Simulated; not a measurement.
# CaF₂: how far functionals differ on the gap

Fluorite (CaF₂) (space group Fm3̄m, No. 225); a = 5.462 Å. Every run used the same cell, in Quantum ESPRESSO.

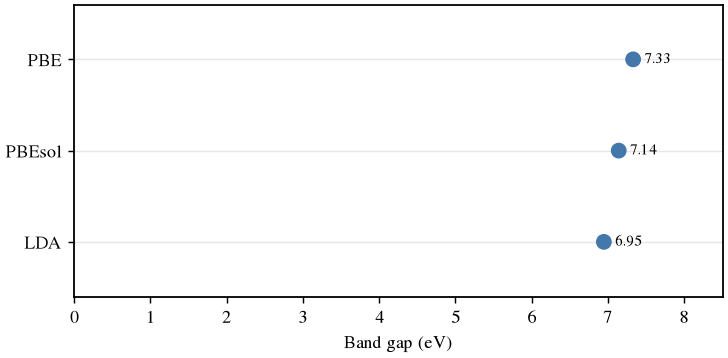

LDA gives the smallest gap, 6.95 eV, and PBE the largest, 7.33 eV. All place the valence top at X and the conduction bottom at Γ.

Values given without a source come from calculations.

Measured cost of this study's runs, whether or not they are used above (LDA, CaF2, 3 atoms), on shared hosts:

| program | run | k-mesh | cutoff | dense mesh | hardware | runs | wall time |
| --- | --- | --- | --- | --- | --- | --- | --- |
| Quantum ESPRESSO's pw.x | SCF | 6×6×6 to 8×8×8 | 45 Ry to 84 Ry | – | 8 MPI ranks of Intel Xeon 6975P-C (Granite Rapids) | 9 | 2.3 to 4.3 s each |
| Quantum ESPRESSO's pw.x | states at fixed density | 16×16×16 to 18×18×18 | 45 Ry to 84 Ry | 16×16×16 to 18×18×18 | 8 MPI ranks of Intel Xeon 6975P-C (Granite Rapids) | 4 | 3.2 to 11 s each |
| Quantum ESPRESSO's pw.x | bands at fixed density | – | 45 Ry to 84 Ry | – | 8 MPI ranks of Intel Xeon 6975P-C (Granite Rapids) | 12 | 1.3 to 9.7 s each |
| Quantum ESPRESSO's pw.x | relaxation of atoms | 6×6×6 | 84 Ry | – | 8 MPI ranks of Intel Xeon 6975P-C (Granite Rapids) | 2 | 12 s each |
| Quantum ESPRESSO's ph.x | phonons by linear response | 8×8×8 | 84 Ry | – | 8 MPI ranks of Intel Xeon 6975P-C (Granite Rapids) | 1 | 65 s |
| Quantum ESPRESSO's dynmat.x | zone-centre modes, IR and Raman | 8×8×8 | 84 Ry | – | 1 thread of Intel Xeon 6975P-C (Granite Rapids) | 2 | 0.63 to 0.64 s each |
| Quantum ESPRESSO's pw.x | cell relaxation | 8×8×8 | 84 Ry | – | 8 MPI ranks of Intel Xeon 6975P-C (Granite Rapids) | 1 | 16 s |

Each time is that of one step. Some steps read the files of earlier runs, which need not all be listed here.

[This study's Quantum ESPRESSO runs used version 7.5.]
